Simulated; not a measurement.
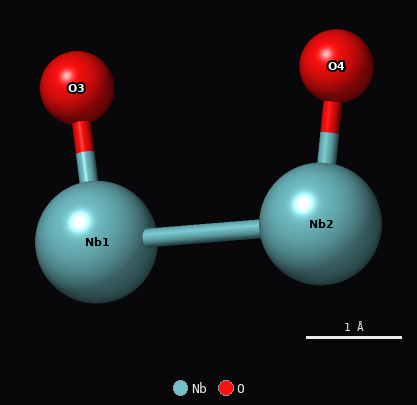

Figure 1. The input geometry (ball-and-stick view, seen at a tilt; atoms are numbered from 1 in the order of the input). Sticks mark near contacts.

## Single-point calculation, with input and output: Nb$_{2}$O$_{2}$

The run: single-point calculation of Nb$_{2}$O$_{2}$, multiplicity 3. Method and program: UKS B2PLYP (frozen core)/def2-TZVP.

The geometry comes from this level: PBE0-D4/def2-TZVP.

### The input
```yaml
crystal:
  periodic: [false, false, false]
  atoms:
    - {symbol: Nb, position_ang: [0.353044, 1.183943, 1.041353]}
    - {symbol: Nb, position_ang: [-1.036637, -1.169605, 0.464330]}
    - {symbol: O, position_ang: [1.144705, 1.356943, -0.415603]}
    - {symbol: O, position_ang: [-0.461122, -1.371281, -1.090080]}
basis:
  gaussian: {orbitals: def2-TZVP, initial_orbitals: start.molden}
magnetization: {spin_polarized: true, initial_magnetization: 2}
hamiltonian: {xc: {name: B2PLYP}}
scf: {omitted_lower_state_checks: [starts]}
```

Machine: 4 threads of Arm Neoverse V2, 23 GiB of memory available, shared host.

Launched with:
```bash
dft run in.yaml --threads 4 --pin off --events-out ev --progress --plain --max-ram 3916MiB
```

### What the program printed
```
Functional definition: B2PLYP
  name "B2PLYP"
  cite "Grimme, J. Chem. Phys. 124, 034108 (2006) doi:10.1063/1.2148954"
  cite "Becke, Phys. Rev. A 38, 3098 (1988) doi:10.1103/PhysRevA.38.3098"
  cite "Lee, Yang & Parr, Phys. Rev. B 37, 785 (1988) doi:10.1103/PhysRevB.37.785"
  parameter a = 0.53
  parameter c = 0.27
  exchange = (1 - a)*b88_x + a*exact_x
  correlation = (1 - c)*lyp_c + c*(mp2_os + mp2_ss)
these checks for a lower state are left out or cut short: starts
1130 factors; integrals over basis functions are off by at most 6.2e-4 eV
mean field evaluation 1: about -7176.0733 eV, gradient 5.6e0 eV
mean field evaluation 2: about -7176.3344 eV, gradient 5.4e-1 eV
mean field evaluation 4: about -7176.5312 eV, gradient 7.1e-2 eV
mean field evaluation 8: about -7176.5316 eV, gradient 6.8e-6 eV
mean field -7176.53156314 eV, -263.7326705177 hartree, gradient 2.9e-6 eV, S^2 2.829751; 0 other end points of the search recorded, 0 dependent functions left out
2 core orbitals not correlated: weight in the atoms' cores, before any rotation towards them, 1.000 or more for the frozen orbitals, at most 0.000 for the correlated occupied ones
reference -7176.53171400 eV, -263.7326760615 hartree; 20, 18 occupied and 120, 122 virtual orbitals, 1130 factors
second order -41.87526043 eV of doubles, -0.00000000 eV of singles
Total energy: -7187.83803431 eV, -264.1481756694 hartree
Checks for a lower state left out: starts
```

### Key numbers

- outcome: converged
- total energy: −7187.8380 eV
- mean-field energy: −7176.5317 eV
- ⟨S²⟩: 2.830
- SCF solution under orbital rotations: stable
- wall time: 10 s (CPU time 38 s)
- peak memory: 0.44 GiB

### Remarks

⟨S²⟩ is 2.83 against 2.00 for a pure state: the solution is spin-contaminated.
